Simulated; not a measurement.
# MnAu2: parallel and opposed starts

Wanted: the moments of MnAu2 and the energy of each order that was tried.

Program: an electronic-structure code. Level of theory: PBEsol; plane-wave spin-polarised DFT, collinear, default PAW files, self-consistent single point. Results are calculated unless marked as measured.

The database entry behind the starting cell differs from later determinations by our own check (an axis about 1.9 % short against later determinations), so it need not match the best structure at ambient conditions.

In doubt: couplings from runs with rigid moments are approximate, which bears on exchange couplings and what follows from them.

## (1) The structure

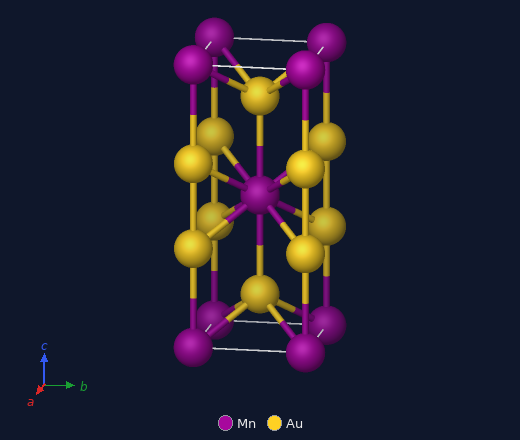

The cell as given, slightly off an axis (manganese purple, gold yellow). This picture shows the conventional cell, with its axes. Some periodic images of atoms are drawn too.

As a file:

```cif
data_structure
_symmetry_space_group_name_H-M 'I4/mmm'
_symmetry_Int_Tables_number 139
_cell_length_a 3.3630
_cell_length_b 3.3630
_cell_length_c 8.5920
_cell_angle_alpha 90.000
_cell_angle_beta 90.000
_cell_angle_gamma 90.000
_cell_volume 97.17
loop_
_atom_site_label
_atom_site_type_symbol
_atom_site_symmetry_multiplicity
_atom_site_Wyckoff_symbol
_atom_site_fract_x
_atom_site_fract_y
_atom_site_fract_z
_atom_site_occupancy
Mn1 Mn 2 a 0.00000 0.00000 0.00000 1
Au1 Au 4 e 0.00000 0.00000 0.35000 1
```

## (2) Start 1: ferro +

A self-consistent run from these starting moments shows which magnetic state they lead to.

All moments start parallel, the simplest order.

File input.yaml:

```yaml
crystal:
  lattice:
    - [-1.6815, 1.6815, 4.296]
    - [1.6815, -1.6815, 4.296]
    - [1.6815, 1.6815, -4.296]
  atoms:
    - { symbol: Mn, position: [0.0, 0.0, 0.0], spin: 3.5 }
    - { symbol: Au, position: [0.35, 0.35, 0.0] }
    - { symbol: Au, position: [0.65, 0.65, 0.0] }
magnetization:
  spin_polarized: true
kpoints:
  mp_grid: { grid: [18, 18, 18] }
hamiltonian:
  xc: pbesol
scf:
  occupations: { method: fermi_dirac, width: 0.1 }
  lower_state_search: "off"
checkpoint:
  write: ground.run
  compress: false
  write_wavefunctions: false
  write_every: 100000
```

Launch:

```sh
$ dft run input.yaml --threads 2 --pin off --max-ram 5120MiB --backend cpu --events-out ev --progress --plain --runs-dir out
```

Numbers of over 12 decimals in the logs are rounded to 6 here.

What it wrote:

```text
basis.fft_grid_basis auto: the FFT boxes are laid along the combinations [[1, 0, 1], [0, 1, 1], [0, 0, 1]] of the cell's own vectors, 3.363, 3.363 and 4.910 Å long. The dense box has 24×24×36 points. Along the cell's own vectors, as sized, it would have 36×36×36, 2.25 times as many. Of the 16 symmetry operations that the crystal satisfies within crystal.symmetry.tolerance (time reversal apart; of a slab, those that k [...]
Engine: dft, aarch64-unknown-linux-gnu
Pseudopotentials: kind: paw
Pseudopotential: Mn, paw, valence charge 15, recommended cutoff 420 eV (normal), Mn.paw
Pseudopotential: Au, paw, valence charge 19, recommended cutoff 420 eV (normal), Au.paw
Functional definition: PBEsol
  exchange = pbesol_x
  correlation = pbesol_c
Crystal: 3 atoms, lattice volume = 48.587 Å³
Basis set: ecut = 420 eV, 963 PW (Γ), FFT grids on a1+a3, a2+a3, a3
Bands: 34, of which v1, the nominal top of the filled ones, is band 27 counted from 1 (26 counted from 0)
Symmetry: 16 space group operations
Space group: I4/mmm (ITA 139), of the structure as read, at distance tolerance 3.6e-5 Å
Magnetic group: BNS 139.531 (UNI 1191), of the structure as read, at distance tolerance 3.6e-5 Å
k-points: 480 of 5832
Non-local potential: Mn, projectors of the file, l = 0: 3, l = 1: 2, l = 2: 3, l = 3: 1
Non-local potential: Au, projectors of the file, l = 0: 3, l = 1: 2, l = 2: 2, l = 3: 1
PAW form: soft (Blöchl's): semilocal exchange-correlation on the pseudo side does not see the compensation charge
PAW frozen core: Mn, regenerated for the run's functional, and the local potential with it (the file was generated under x = pbe(κ = 0.804, μ = 0.219515), c = pbe(β = 0.066725))
PAW frozen core: Au, regenerated for the run's functional, and the local potential with it (the file was generated under x = pbe(κ = 0.804, μ = 0.219515), c = pbe(β = 0.066725))
PAW one-centre angular grid: Mn, 590 points (default); XC on 64 Gauss nodes
PAW one-centre angular grid: Au, 590 points (default); XC on 64 Gauss nodes
Initial density: superposition of atomic densities (chi_scale 0.1, normalization cell, long waves kept (reshape's long-wave potential 0.00 eV rms))
Starting moments: Σ|m| = 3.5 μB on 1 of 3 sites
Initial wavefunctions: pseudopotential atomic-orbital guess
Functional: x = pbesol(κ = 0.804, μ = 0.123457), c = pbesol(β = 0.046)
SCF iter   1: F=—  HF=-29898.938710 eV  |F-HF|=—  |Δ(HF+E_count)|=         —  Δρ=4.13e-1 (↑1.74e-1 ↓4.13e-1)  dr2=2.25e2  dr2_m=9.13e0  M=0.534 μB ∫|m|=0.640 μB  β_m=0.30  ethr=3.10e-3  ⟨swp⟩=5.0  Hψ=108734  notcnv=0
preconditioner: auto → Kerker (q_TF=auto, 2.768 Å⁻¹)  [metal: Δε(μ)=0.002 eV  Ē_g=8.665 eV  σ=0.100 eV  W_gap=0.00  n_scr=14 (ndim 8)  ℏωp=28.7 eV  f_vac=0.000  D(μ)=4.13/eV (n_scr^D=36)]
spin=Collinear: Kerker preconditioning applied to the charge; magnetization (m = ρ↑ − ρ↓) channel mixes plain (no charge-response kernel on spin).
SCF iter   2: F=—  HF=-29887.057435 eV  |F-HF|=—  |Δ(HF+E_count)|=    1.19e1  Δρ=1.54e-1 (↑1.54e-1 ↓1.06e-1)  dr2=2.32e1  dr2_m=3.02e-1  M=3.460 μB ∫|m|=3.501 μB  β_m=0.30  ethr=3.10e-3  ⟨swp⟩=4.1  Hψ=85638  notcnv=0  defer=717
SCF iter   3: F=—  HF=-29883.405707 eV  |F-HF|=—  |Δ(HF+E_count)|=    3.65e0  Δρ=6.42e-2 (↑2.99e-2 ↓6.42e-2)  dr2=2.53e0  dr2_m=2.30e-1  M=3.797 μB ∫|m|=3.914 μB  β_m=0.30  ethr=3.10e-3  ⟨swp⟩=3.8  Hψ=77782  notcnv=0  defer=444
SCF iter   4: F=—  HF=-29883.091598 eV  |F-HF|=—  |Δ(HF+E_count)|=   3.14e-1  Δρ=5.01e-2 (↑5.01e-2 ↓1.50e-2)  dr2=1.81e0  dr2_m=3.28e-1  M=3.777 μB ∫|m|=3.919 μB  β_m=0.30  ethr=3.10e-3  ⟨swp⟩=2.7  Hψ=65844  notcnv=0  defer=573
SCF iter   5: F=—  HF=-29882.962054 eV  |F-HF|=—  |Δ(HF+E_count)|=   1.30e-1  Δρ=3.91e-2 (↑1.16e-2 ↓3.91e-2)  dr2=5.52e-1  dr2_m=2.28e-1  M=3.915 μB ∫|m|=4.073 μB  β_m=0.30  ethr=3.10e-3  ⟨swp⟩=2.6  Hψ=47499  notcnv=0  defer=623
Mixer restart at iter 5: flushing history
spin-set hold released at iteration 5 (the charge has settled, or the pull on large starting moments outlasts its swing): the magnetisation degrees of freedom join the quasi-Newton model from the next iteration; the mixer history was flushed
SCF iter   6: F=—  HF=-29882.922348 eV  |F-HF|=—  |Δ(HF+E_count)|=   3.97e-2  Δρ=2.19e-2 (↑1.87e-2 ↓2.19e-2)  dr2=3.33e-2  dr2_m=1.77e-1  M=3.935 μB ∫|m|=4.110 μB  β_m=0.45  ethr=1.04e-3  ⟨swp⟩=2.0  Hψ=47866  notcnv=0  defer=574
SCF iter   7: F=—  HF=-29882.946645 eV  |F-HF|=—  |Δ(HF+E_count)|=   2.43e-2  Δρ=1.36e-2 (↑9.28e-3 ↓1.36e-2)  dr2=1.80e-2  dr2_m=5.64e-2  M=3.964 μB ∫|m|=4.158 μB  β_m=0.69  ethr=6.28e-5  ⟨swp⟩=1.9  Hψ=43768  notcnv=0  defer=574
SCF iter   8: F=—  HF=-29882.957345 eV  |F-HF|=—  |Δ(HF+E_count)|=   1.07e-2  Δρ=1.14e-3 (↑1.14e-3 ↓5.86e-4)  dr2=1.11e-3  dr2_m=6.90e-5  M=3.997 μB ∫|m|=4.222 μB  β_m=0.76  ethr=3.40e-5  ⟨swp⟩=2.0  Hψ=47999  notcnv=0  defer=574
SCF iter   9: F=—  HF=-29882.957295 eV  |F-HF|=—  |Δ(HF+E_count)|=   5.05e-5  Δρ=2.63e-4 (↑2.63e-4 ↓1.93e-4)  dr2=1.24e-4  dr2_m=2.97e-6  M=3.998 μB ∫|m|=4.224 μB  β_m=0.88  ethr=2.09e-6  ⟨swp⟩=1.7  Hψ=37987  notcnv=0  defer=574
SCF iter  10: F=—  HF=-29882.957276 eV  |F-HF|=—  |Δ(HF+E_count)|=   1.83e-5  Δρ=4.28e-5 (↑4.28e-5 ↓3.98e-5)  dr2=4.34e-6  dr2_m=5.67e-8  M=3.998 μB ∫|m|=4.225 μB  β_m=0.94  ethr=2.33e-7  ⟨swp⟩=2.3  Hψ=44381  notcnv=0  defer=574
SCF iter  11: F=—  HF=-29882.957274 eV  |F-HF|=—  |Δ(HF+E_count)|=   2.52e-6  Δρ=5.04e-5 (↑5.04e-5 ↓2.26e-5)  dr2=2.25e-6  dr2_m=1.10e-7  M=3.998 μB ∫|m|=4.225 μB  β_m=0.97  ethr=8.19e-9  ⟨swp⟩=2.3  Hψ=49703  notcnv=0  defer=574
SCF iter  12: F=—  HF=-29882.957273 eV  |F-HF|=—  |Δ(HF+E_count)|=   3.85e-7  Δρ=9.58e-6 (↑5.94e-6 ↓9.58e-6)  dr2=1.24e-7  dr2_m=2.56e-9  M=3.998 μB ∫|m|=4.225 μB  β_m=0.99  ethr=4.25e-9  ⟨swp⟩=2.1  Hψ=43194  notcnv=0  defer=574
iter 13 met the thresholds in force, and the SCF goes on: an eigenvalue changes by 0.59 meV, over its tolerance of 0.50 meV (output.eigenvalues, Limitations)
SCF iter  13: F=-29882.957273 eV  HF=-29882.957273 eV  |F-HF|=9.91e-9  |Δ(HF+E_count)|=   9.17e-9  Δρ=2.94e-6 (↑2.94e-6 ↓1.39e-6)  dr2=1.13e-8  dr2_m=3.43e-10  M=3.998 μB ∫|m|=4.225 μB  β_m=0.97  ethr=1.89e-10  ⟨swp⟩=5.6  Hψ=88922  notcnv=0
SCF iter  14: F=-29882.957273 eV  HF=-29882.957273 eV  |F-HF|=4.07e-10  |Δ(HF+E_count)|=   1.47e-9  Δρ=4.18e-7 (↑4.18e-7 ↓3.44e-7)  dr2=4.68e-10  dr2_m=2.08e-12  M=3.998 μB ∫|m|=4.225 μB  ethr=2.13e-11  ⟨swp⟩=1.0  Hψ=69938  notcnv=0
SCF 1 converged in 14 iterations: F = -29882.957273 eV  dr2 = 4.68e-10
  greatest PAW one-centre occupation: 1.002 electrons in one spin orbital (limit 2), on the Mn atom at site 0 (counted from 0), in its partial waves of l = 1
SCF converged after 14 iterations
an eigenvalue changed by more than its tolerance at an iteration that met the thresholds in force, so the SCF went on 1 time: the last check found none over its tolerance
Magnetization: 3.9982 μB (28.4991 up, 24.5009 down)
Absolute magnetization: 4.2278 μB (∫|ρ↑−ρ↓|, with the PAW one-centre terms)
Spin contamination: 0.1688 ħ² per cell (⟨S²⟩ above its minimum at these occupations)
Per-site moments (μB) at R_I (Å): [(3.784512, 1.115726), (0.080289, 1.06326), (0.080289, 1.06326)]
Free energy (F): -29882.957273 eV
Harris-Foulkes:  -29882.957273 eV  (|F-HF|=4.07e-10)
Internal energy: -29882.926453 eV  (E = F + TS)
E sigma→0 (E₀):  -29882.941863 eV
Entropy (-TS):   -0.030820 eV (-10.273 meV/atom)
Fermi energy:    19.006224 eV
--- Per-component energies (eV) ---
  E_band       = -670.611943
  E_kinetic    = 1511.293803
  E_local      = -5365.091090  (includes V_loc(G=0)·N_el)
  E_nonlocal   = 401.906036
  E_hartree    = 2252.326496
  E_xc         = -565.864415
  E_vxc        = -694.064249  (∫ρ·V_xc dr)
  E_paw        = -20404.568565  (= ΣΔE_a)
  E_vpaw       = -1029.311843  (= ΣTr[D̂ρ^β])
  E_aug_tail   = 0.002698  (compensation charges beyond the density's cutoff)
  E_ewald      = -7713.720024
  E_core_change = 0.788608  (= ΣΔE_core)
  E_smearing   = -0.030820  (= −TS)
  E_closure    = 0.000000  (closes the sum)
  Σ components = -29882.957273   (vs F -29882.957273, Δ=0.00e0)
```

Elapsed: 69 s, on 2 threads of Arm Neoverse V1, shared host; peak memory 1.1 GiB; 2.2 min of CPU time.

Site moment by atom:

```
atom  site moment (μB)
 Mn1              3.78
 Au2              0.08
 Au3              0.08
```

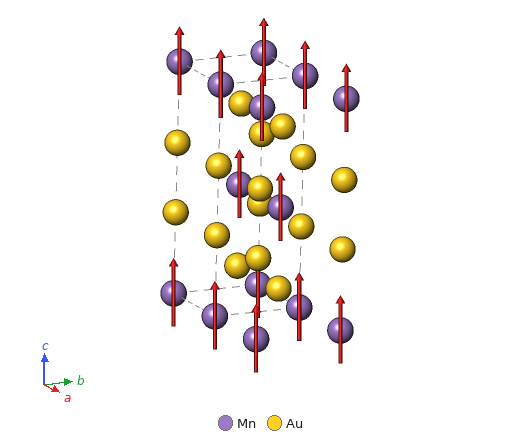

Site moment as arrows, the longest 3.78 μB. Up and down stand for the sign. Arrows give size and sign along the axis of quantisation, drawn up and down the page. 2×1×1 conventional cells are drawn. Some periodic images of atoms are drawn too.

The run ends ferromagnetic, with moments up to 3.78 μB.

## (3) Order 2, typed as antiferro q=(0,0,1/2) +−

Wavevectors q are in fractions of the reciprocal vectors of the first cell as typed.

Now an order with opposed moments, at the same cutoff and smearing.

The cell is doubled to 6 atoms to hold this order.

input.yaml, the sections that differ from step 2:

```yaml
crystal:
  lattice:
    - [-1.6815, 1.6815, 4.296]
    - [1.6815, -1.6815, 4.296]
    - [3.363, 3.363, -8.592]
  atoms:
    - { symbol: Mn, position: [0.0, 0.0, 0.0], spin: 3.5 }
    - { symbol: Mn, position: [0.0, 0.0, 0.5], spin: -3.5 }
    - { symbol: Au, position: [0.35, 0.35, 0.0] }
    - { symbol: Au, position: [0.35, 0.35, 0.5] }
    - { symbol: Au, position: [0.65, 0.65, 0.0] }
    - { symbol: Au, position: [0.65, 0.65, 0.5] }
kpoints:
  mp_grid: { grid: [18, 18, 9] }
# magnetization, hamiltonian, scf, checkpoint: as in step 2
```

What it wrote:

```text
[...]
Crystal: 6 atoms, lattice volume = 97.174 Å³
Basis set: ecut = 420 eV, 1899 PW (Γ), FFT grids on a1+a2+a3, a2, −a1+a2
Bands: 68, of which v1, the nominal top of the filled ones, is band 53 counted from 1 (52 counted from 0)
Symmetry: 8 space group operations
[...]
k-points: 455 of 2916
[...]
Starting moments: Σ|m| = 7 μB on 2 of 6 sites
Starting magnetic order: antiferromagnet; a translation exchanges its spin sublattices: spin-degenerate at every k-point
[...]
SCF iter   1: F=—  HF=-59797.906120 eV  |F-HF|=—  |Δ(HF+E_count)|=         —  Δρ=3.16e-1 (↑3.16e-1 ↓3.16e-1)  dr2=4.50e2  dr2_m=1.81e1  M=0.000 μB ∫|m|=1.299 μB  β_m=0.30  ethr=3.10e-3  ⟨swp⟩=4.7  Hψ=95630  notcnv=0  defer=727
[...]
SCF iter  13: F=-59765.540182 eV  HF=-59765.540182 eV  |F-HF|=7.27e-8  |Δ(HF+E_count)|=   2.27e-8  Δρ=4.09e-6 (↑4.09e-6 ↓4.09e-6)  dr2=7.84e-8  dr2_m=6.64e-10  M=0.000 μB ∫|m|=8.265 μB  ethr=9.43e-11  ⟨swp⟩=8.8  Hψ=105091  notcnv=0
SCF 1 converged in 13 iterations: F = -59765.540182 eV  dr2 = 7.84e-8
[...]
SCF converged after 13 iterations
Magnetization: 0.0000 μB (53.0000 up, 53.0000 down)
Absolute magnetization: 8.2809 μB (∫|ρ↑−ρ↓|, with the PAW one-centre terms)
[...]
Per-site moments (μB) at R_I (Å): [(3.805836, 1.115726), (-3.805836, 1.115726), (0.00104266, 1.06326), (-0.00104266, 1.06326), (0.00104266, 1.06326), (-0.00104266, 1.06326)]
Free energy (F): -59765.540182 eV
[...]
Internal energy: -59765.420731 eV  (E = F + TS)
E sigma→0 (E₀):  -59765.480456 eV
Entropy (-TS):   -0.119450 eV (-19.908 meV/atom)
Fermi energy:    19.026968 eV
[...]
```

Elapsed: 2 min, on 2 threads; peak memory 2.9 GiB; 4 min of CPU time.

Site moment by atom:

```
atom  site moment (μB)
 Mn1              3.81
 Mn2             -3.81
 Au3              0.00
 Au4              0.00
 Au5              0.00
 Au6              0.00
```

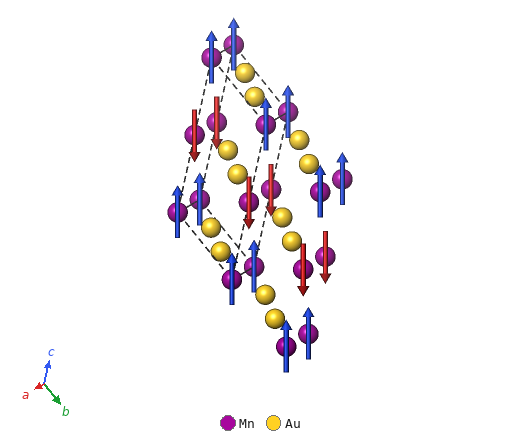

Site moment as arrows, the longest 3.81 μB. Up and down stand for the sign. Arrows give size and sign along the axis of quantisation, drawn up and down the page. The two directions have two colours. 1×2×1 cells are drawn. Some periodic images of atoms are drawn too.

The run ends antiferromagnetic, with moments up to 3.81 μB, 62.4 meV an atom above the first run in free energy.

## (4) Start 3: antiferro q=(0,1/2,0) +−

A self-consistent run from these starting moments shows which magnetic state they lead to.

The cell is doubled to 6 atoms to hold this order.

This run holds the same structure in another cell (b 4.910 → 9.820 Å, c 9.820 → 4.910 Å).

input.yaml, the sections that differ from step 3:

```yaml
crystal:
  lattice:
    - [-1.6815, 1.6815, 4.296]
    - [3.363, -3.363, 8.592]
    - [1.6815, 1.6815, -4.296]
  atoms:
    - { symbol: Mn, position: [0.0, 0.0, 0.0], spin: 3.5 }
    - { symbol: Mn, position: [0.0, 0.5, 0.0], spin: -3.5 }
    - { symbol: Au, position: [0.35, 0.175, 0.0] }
    - { symbol: Au, position: [0.35, 0.675, 0.0] }
    - { symbol: Au, position: [0.65, 0.325, 0.0] }
    - { symbol: Au, position: [0.65, 0.825, 0.0] }
kpoints:
  mp_grid: { grid: [18, 9, 18] }
# magnetization, hamiltonian, scf, checkpoint: as in step 3
```

What it wrote:

```text
[...]
Crystal: 6 atoms, lattice volume = 97.174 Å³
Basis set: ecut = 420 eV, 1915 PW (Γ)
Bands: 68, of which v1, the nominal top of the filled ones, is band 53 counted from 1 (52 counted from 0)
Symmetry: 4 space group operations
[...]
k-points: 775 of 2916
[...]
Starting moments: Σ|m| = 7 μB on 2 of 6 sites
[...]
Absolute magnetization: 8.2993 μB (∫|ρ↑−ρ↓|, with the PAW one-centre terms)
[...]
Per-site moments (μB) at R_I (Å): [(3.793979, 1.115726), (-3.793979, 1.115726), (0.018692, 1.06326), (-0.018692, 1.06326), (-0.018692, 1.06326), (0.018692, 1.06326)]
Free energy (F): -59765.649097 eV
[...]
Internal energy: -59765.542891 eV  (E = F + TS)
E sigma→0 (E₀):  -59765.595994 eV
Entropy (-TS):   -0.106206 eV (-17.701 meV/atom)
Fermi energy:    19.096659 eV
[...]
[key lines of the parts left out:]
SCF converged after 14 iterations
Magnetization: 0.0000 μB (53.0000 up, 53.0000 down)
```

Run time: 3.2 min. Hardware: 2 threads; peak memory 4.2 GiB; 6.5 min of CPU time.

Site moment by atom:

```
atom  site moment (μB)
 Mn1              3.79
 Mn2             -3.79
 Au3              0.02
 Au4             -0.02
 Au5             -0.02
 Au6              0.02
```

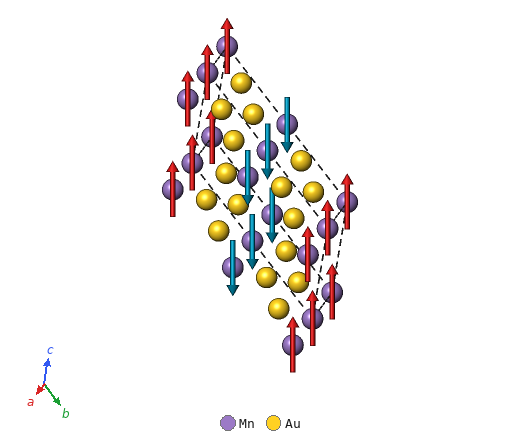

Site moment as arrows, the longest 3.79 μB. Up and down stand for the sign. Arrows give size and sign along the axis of quantisation, drawn up and down the page. The two directions have two colours. 2×1×1 cells are drawn. Some periodic images of atoms are drawn too.

The run ends antiferromagnetic, with moments up to 3.79 μB, 44.2 meV an atom above the first run in free energy.

## (5) Order 4, typed as antiferro q=(1/2,1/2,1/2) +−

The cell is doubled to 6 atoms to hold this order.

This run holds the same structure in another cell (a 4.910 → 9.820 Å, b 9.820 → 8.592 Å, c 4.910 → 3.363 Å, α 139.9 → 90.0°, β 139.9 → 70.0°, γ 57.9 → 29.0°).

input.yaml, the sections that differ from step 4:

```yaml
crystal:
  lattice:
    - [-3.363, 3.363, 8.592]
    - [0.0, 0.0, 8.592]
    - [0.0, 3.363, 0.0]
  atoms:
    - { symbol: Mn, position: [0.0, 0.0, 0.0], spin: 3.5 }
    - { symbol: Mn, position: [0.5, 0.0, 0.0], spin: -3.5 }
    - { symbol: Au, position: [0.0, 0.35, 0.0] }
    - { symbol: Au, position: [0.5, 0.35, 0.0] }
    - { symbol: Au, position: [0.0, 0.65, 0.0] }
    - { symbol: Au, position: [0.5, 0.65, 0.0] }
kpoints:
  mp_grid: { grid: [9, 18, 18] }
# magnetization, hamiltonian, scf, checkpoint: as in step 4
```

What it wrote:

```text
[...]
Crystal: 6 atoms, lattice volume = 97.174 Å³
Basis set: ecut = 420 eV, 1925 PW (Γ), FFT grids on a1−a2−a3, a2, a3
Bands: 68, of which v1, the nominal top of the filled ones, is band 53 counted from 1 (52 counted from 0)
[... 1 set-up line left out ...]
[...]
k-points: 275 of 2916
[...]
Starting moments: Σ|m| = 7 μB on 2 of 6 sites
[...]
Absolute magnetization: 8.5633 μB (∫|ρ↑−ρ↓|, with the PAW one-centre terms)
[...]
Per-site moments (μB) at R_I (Å): [(3.844644, 1.115726), (-3.844644, 1.115726), (-0.077838, 1.06326), (0.077838, 1.06326), (-0.077838, 1.06326), (0.077838, 1.06326)]
Free energy (F): -59765.678088 eV
[...]
Internal energy: -59765.575344 eV  (E = F + TS)
E sigma→0 (E₀):  -59765.626716 eV
Entropy (-TS):   -0.102744 eV (-17.124 meV/atom)
Fermi energy:    19.111804 eV
[...]
[key lines of the parts left out:]
SCF converged after 14 iterations
Magnetization: 0.0000 μB (53.0000 up, 53.0000 down)
```

The job ended after 81 s (2 threads; peak memory 1.9 GiB; 2.7 min of CPU time).

The run ends antiferromagnetic, with moments up to 3.84 μB, 39.4 meV an atom above the first run in free energy.

## (6) Ranking

Lowest of the starts tried; no proof of the ground state. Ranking, by row:

```
                 typed order        final state  order kept  energy over the lowest (meV an atom)  energy (meV a magnetic atom)  largest moment (μB)  net moment (μB a cell)  atoms
                     ferro +      ferromagnetic         yes                                     0                             0                3.785                   3.998      3
antiferro q=(1/2,1/2,1/2) +-  antiferromagnetic         yes                                 39.41                         118.2                3.845                       0      6
    antiferro q=(0,1/2,0) +-  antiferromagnetic         yes                                 44.24                         132.7                3.794                       0      6
    antiferro q=(0,0,1/2) +-  antiferromagnetic         yes                                 62.39                         187.2                3.806                       0      6
```

## (7) Do the couplings give these energies?

Couplings from a run on the lowest state (rigid moments), for some of the shells:

```
 pair  distance (Å)  mean J (meV)  range within the shell (meV)
Mn–Mn          3.36          11.2                             0
Mn–Mn          4.76          1.01                             0
Mn–Mn          4.91          5.67                             0
Mn–Mn          6.73        -0.526                             0
Mn–Mn          6.84         0.815                             0
Mn–Mn          7.52        -0.181                             0
Mn–Mn          8.33         -1.19                             0
Mn–Mn          8.59         -1.31                             0
```

With E = −Σ J e·e over ordered pairs, summed pair by pair out to 10.91 Å, the orders cost (meV a magnetic atom):

```
                 typed order  self-consistent  from the couplings
                     ferro +              0.0                 0.0
antiferro q=(1/2,1/2,1/2) +-            118.2                99.0
    antiferro q=(0,1/2,0) +-            132.7                99.7
    antiferro q=(0,0,1/2) +-            187.2               137.8
```

## (8) Results

| Property | Result |
| --- | --- |
| lowest state found | ferromagnetic (typed ferro +) |
| largest site moment in that state | 3.78 μB |
| net moment a cell in that state | 4 μB |
| next state | antiferromagnetic, 118 meV a magnetic atom higher |

Of the runs that finished, the ferromagnetic state from the start «ferro +» lies lowest, with moments up to 3.78 μB, 118 meV a magnetic atom below the next, an antiferromagnetic state. The moments on Mn change by no more than 2 % between the orders, so they keep their size. The couplings rank the orders as the self-consistent runs do; the largest miss is 49.4 meV, on an order at 187 meV.

To bear in mind: Only free energies at a smearing of 0.1 eV are compared; with states at the Fermi level the differences shift at zero width. Only the starts of this study were tried; further patterns, canted and longer-period orders are not in the ranking. The cell is a database entry; whether it is the phase that this substance takes at low temperature was not checked, so the results belong to this structure alone. The program's own search for lower states was off in the run that this rests on.

[Logs and program files are shortened in this print: banners, set-up blocks, solver, clock and traceback lines can be left out without a mark of their own.]

[Logs are printed without paths, hosts, clocks, repeated set-up lines and the standing remarks that a program may print on its own settings, such as how far it seeks lower states.]

[Hosts, paths, dates, database ids (printed as entryN), source tags and the programs' standing remarks are cut or masked in the printed files.]

[Where a cell is said to come from a database of computed structures, the database is the Materials Project.]
